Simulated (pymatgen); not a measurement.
# What a change of the lattice constants does to the lines of AgSbO₃

AgSbO₃, monoclinic, space group C2 (No. 5), with a = 13.276 Å, b = 9.511 Å, c = 9.517 Å and β = 134.2° (computed by DFT). Kinematic patterns for Mo Kα radiation (0.7107 Å), computed for this cell and for copies with all axes scaled by −1.0 % and +1.0 %.

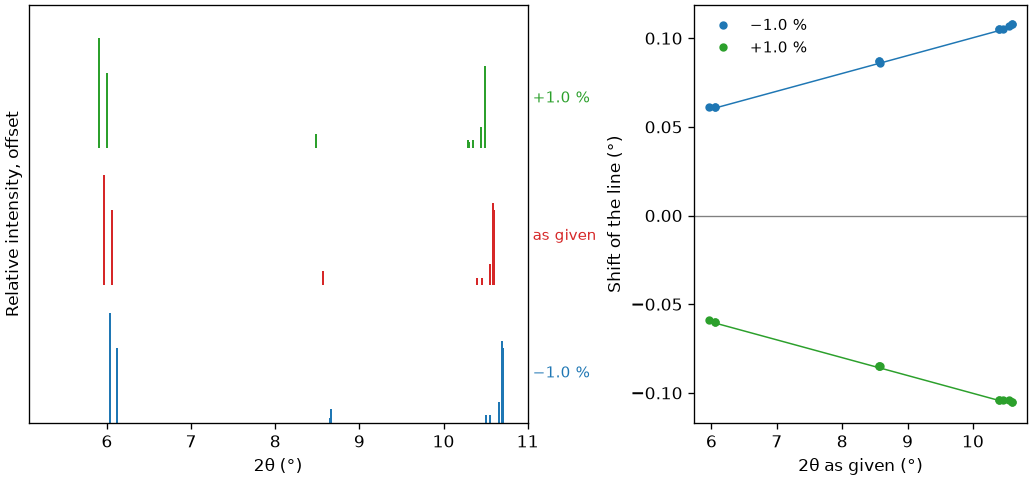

When every axis shrinks by 1.0 %, (001) at 5.97° moves by 0.06° and (312̄) at 10.60° by 0.11°. Differentiating Bragg's law gives Δ(2θ) = −2 tan θ · Δd/d (the curves on the right), so the same strain shifts lines at high angles most. That's why lattice constants are best taken from them. Whether AgSbO₃ takes this structure at room conditions isn't tested here.

Wall times of the underlying runs (pymatgen, X-ray powder pattern, AgSbO3): 3 runs, 1.3 to 1.4 s each, on 1 thread of Arm Neoverse V2, shared host.
